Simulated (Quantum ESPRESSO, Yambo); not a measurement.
## What self-consistency adds to GW gaps

Aim: the change of gap from eigenvalue and quasiparticle self-consistency over a set of crystals.

Gaps and energies not marked as measured are computed: Yambo 5.3.0, plane waves, norm-conserving files.

The database entry behind the starting cell differs from later determinations by our own check (0.1 to 0.3 % short, probably kX units), so it need not match the best structure at ambient conditions.

## Step 1: Method

Loops that did not settle are left out of this table. Each loop was run until the gap settled to 0.01 to 0.02 eV. evGW0 updates the levels in G alone, evGW those in G and W, QSGW levels and orbitals. Where a scheme ran at other bands or cutoff, its change from its own G0W0 step is added to the G0W0 column.

One of the inputs, for CaS (Oldhamite):

```
HF_and_locXC
gw0
dyson
ppa
em1d
rim_cut
RandQpts= 1000000
RandGvec= 1 RL
EXXRLvcs= 56 Ry
VXCRLvcs= 224 Ry
Chimod= "HARTREE"
% BndsRnXp
 1 | 112 |
%
NGsBlkXp= 12 Ry
% LongDrXp
 1 | 1 | 1 |
%
% GbndRnge
 1 | 112 |
%
DysSolver= "n"
ExtendOut
PPAPntXp= 27.21138 eV
% QPkrange
 1 | 1 | 7 | 10 |
 7 | 7 | 7 | 10 |
%
```

## Step 2: The crystals

```csv
crystal,space group,atoms,Å³/atom,start,mesh,bands,screening cutoff (eV)
CaS (Oldhamite),Fm-3m,2,23.0,PBE,4×4×4,112,163.3
P (buckled honeycomb monolayer),P-3m1,2,a = 3.28 Å,PBE,6×6×1,66,129.3
BO (GaSe-type monolayer),P-6m2,4,a = 2.44 Å,PBE,9×9×1,45,108.8
InP (F-43m),F-43m,2,25.3,PBE,4×4×4,127,197.3
AgBr (Bromargyrite),Fm-3m,2,24.1,PBE,4×4×4,127,197.3
AlN (P6_3mc),P6_3mc,4,10.5,PBE,3×3×4,102,129.3
```

## Step 3: Gaps on the mesh

In eV.

```csv
crystal,start,G0W0,evGW0,evGW
CaS (Oldhamite),2.35,4.24,4.45,5.18
P (buckled honeycomb monolayer),1.93,3.33,3.56,3.92
BO (GaSe-type monolayer),4.88,7.17,7.17,7.67
InP (F-43m),0.69,1.37,1.45,1.55
AgBr (Bromargyrite),0.68,2.04,2.21,2.65
AlN (P6_3mc),4.22,5.50,5.70,6.14
```

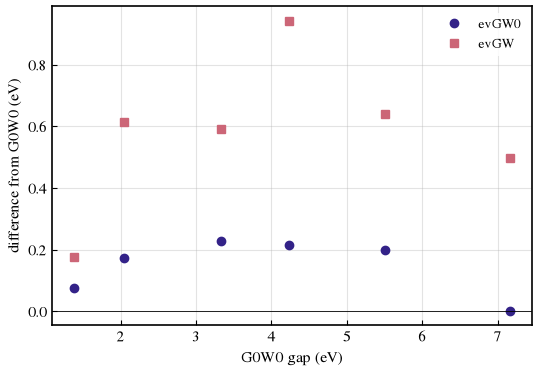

Each treatment against G0W0.

## Step 4: Differences

```csv
treatment,crystals,mean change from G0W0 (eV),least,most,mean change (% of the gap)
evGW0,6,+0.15,+0.002,+0.23,+5
evGW,6,+0.58,+0.17,+0.94,+17
```

## Step 5: What came out

| Quantity | Value |
| --- | --- |
| crystals | 6 |
| nearest to G0W0 | evGW0, +0.15 eV on average |
| farthest from G0W0 | evGW, +0.58 eV on average |

What this shows: Against G0W0 the mean changes are +0.15 eV (evGW0) and +0.58 eV (evGW). Updating W usually weakens the screening, since the gap it sees is wider. Relative to its gap, AgBr (Bromargyrite) responds most to evGW: +0.61 eV on 2.04 eV. Vertex terms are left out. For AgBr and InP: the many-body steps are scalar-relativistic: spin-orbit coupling is not in them. For AgBr: a d shell, filled or nearly so, lies near the gap. One-shot GW converges very slowly in bands there, not always from below, and on a semilocal start the gap tends to come out low; starts rich in exact exchange can overshoot instead.

Wall times in the study that this comes from, which may hold more runs than are used here (PBE), on shared hosts:

| program | run | formula | atoms | k-mesh | cutoff | bands | hardware | runs | wall time |
| --- | --- | --- | --- | --- | --- | --- | --- | --- | --- |
| Quantum ESPRESSO's pw.x | SCF | various | 2 to 4 | 6×6×4 to 6×6×6 | 36 Ry to 80 Ry | – | 4 MPI ranks of Arm Neoverse V1 | 6 | 3.5 to 7.1 s each |
| Quantum ESPRESSO's pw.x | bands at fixed density | various | 2 to 4 | – | 36 Ry to 80 Ry | – | 4 MPI ranks of Arm Neoverse V1 | 6 | 2.4 to 5.3 s each |
| Quantum ESPRESSO's pw.x | states at fixed density | various | 2 to 4 | 3×3×4 to 9×9×1 | 36 Ry to 80 Ry | 66 to 182 | 4 MPI ranks of Arm Neoverse V1 | 6 | 4.4 to 15 s each |
| Quantum ESPRESSO's pw.x | SCF | AgBr; CaS | 2 | 6×6×6 | 56 Ry to 76 Ry | – | 4 MPI ranks of Intel Xeon Platinum 8259CL at 2.50GHz (Skylake/Cascade Lake) | 2 | 5.3 to 12 s each |
| Quantum ESPRESSO's pw.x | bands at fixed density | AgBr; CaS | 2 | – | 56 Ry to 76 Ry | – | 4 MPI ranks of Intel Xeon Platinum 8259CL at 2.50GHz (Skylake/Cascade Lake) | 2 | 5.4 to 8.8 s each |
| Quantum ESPRESSO's pw.x | states at fixed density | AgBr; CaS | 2 | 4×4×4 | 56 Ry to 76 Ry | 112 to 127 | 4 MPI ranks of Intel Xeon Platinum 8259CL at 2.50GHz (Skylake/Cascade Lake) | 2 | 5.6 to 11 s each |
| Quantum ESPRESSO's pw.x | SCF | BO | 4 | 15×15×1 | 72 Ry | – | 4 MPI ranks of Intel Xeon 6975P-C (Granite Rapids) | 1 | 10 s |
| Quantum ESPRESSO's pw.x | bands at fixed density | BO | 4 | – | 72 Ry | – | 4 MPI ranks of Intel Xeon 6975P-C (Granite Rapids) | 1 | 4.3 s |
| Quantum ESPRESSO's pw.x | states at fixed density | BO | 4 | 9×9×1 | 72 Ry | 45 | 4 MPI ranks of Intel Xeon 6975P-C (Granite Rapids) | 1 | 5.4 s |
| Quantum ESPRESSO's pw.x | cell relaxation | BO | 4 | 15×15×1 | 84 Ry | – | 4 MPI ranks of Intel Xeon 6975P-C (Granite Rapids) | 1 | 82 s |
| Quantum ESPRESSO's pw.x | cell relaxation | P | 2 | 9×9×1 | 44 Ry | – | 8 MPI ranks of Arm Neoverse V2 | 1 | 15 s |

Each time is that of one step. Some steps read the files of earlier runs, which need not all be listed here.

[Logs are printed without paths, hosts, clocks, repeated set-up lines and the standing remarks that a program may print on its own settings, such as how far it seeks lower states.]

[Left out beforehand: crystals with runaway screening, known faults of the files or negative or very small gaps, and measured values struck by readers.]

[Hosts, paths, dates, database ids (printed as entryN), source tags and the programs' standing remarks are cut or masked in the printed files.]

[This study's Quantum ESPRESSO runs used version 7.5.]
